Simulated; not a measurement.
# X-ray emission from the valence band of HfNCl bilayer

HfNCl bilayer; a = 3.565 Å in the plane. A PBEsol calculation by the program (a plane-wave cutoff of 420 eV and 12 × 12 × 1 k-points). Each emission line was made from the density of states around the emitting atom, broadened by 0.5 eV (Gaussian, full width), by the core hole's lifetime and by 0.03 eV more for each eV of depth, for the lifetime of the hole that is left in the band, without transition matrix elements; energies count from the valence-band top, not from the core level.

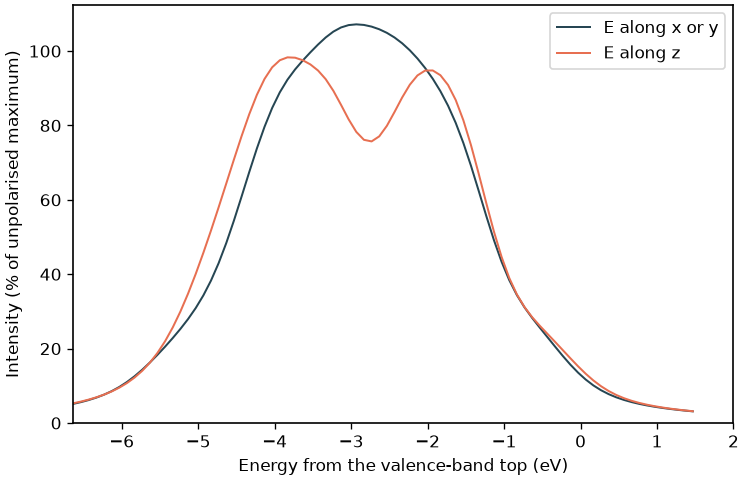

Peaks of over 60 % of a curve's maximum lie at −2.9 eV with E along x or y; −3.8 and −1.9 eV with E along z. The Cl K-beta line shows p states of Cl, and light polarised along an axis picks the p orbitals that point along it. The difference between the curves is the anisotropy of these orbitals in the crystal.

Spin–orbit coupling is left out; with Hf it would split and shift some states.

Measured cost: 24 s on 4 threads of Arm Neoverse V2, shared host (SCF, states at listed k-points and DOS, PBEsol, HfNCl, 12 atoms, k-mesh 12×12×1, cutoff 420 eV).
